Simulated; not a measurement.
# How AlRu reflects light

AlRu (space group Pm3̄m, No. 221), a = 2.992 Å. The program computed the response with PBE, for independent particles, on a mesh of 12 × 12 × 12 k-points. The carriers enter as a Drude term with a damping of 0.10 eV, which is set by hand.

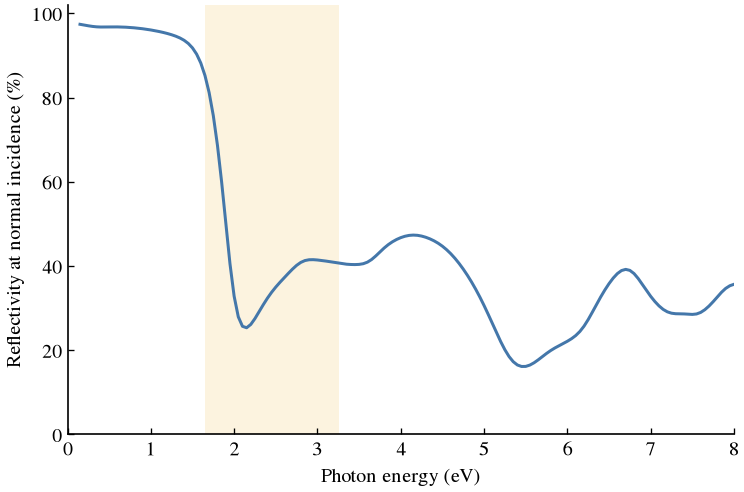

At 0.5 eV the metal reflects 97 % of the light. Within the visible range (shaded) the value runs between 25 and 85 %. Reflectivity falls under one half at 1.9 eV. The carriers alone would have a plasma energy of 7.7 eV; transitions between bands shape the curve as well.

Local fields are left out.

The run (SCF and optical response, PBE, AlRu, 2 atoms, k-mesh 10×10×10, cutoff 420 eV, dense mesh 12×12×12) took 7.7 s on 4 threads of Intel Xeon 6975P-C (Granite Rapids), shared host.
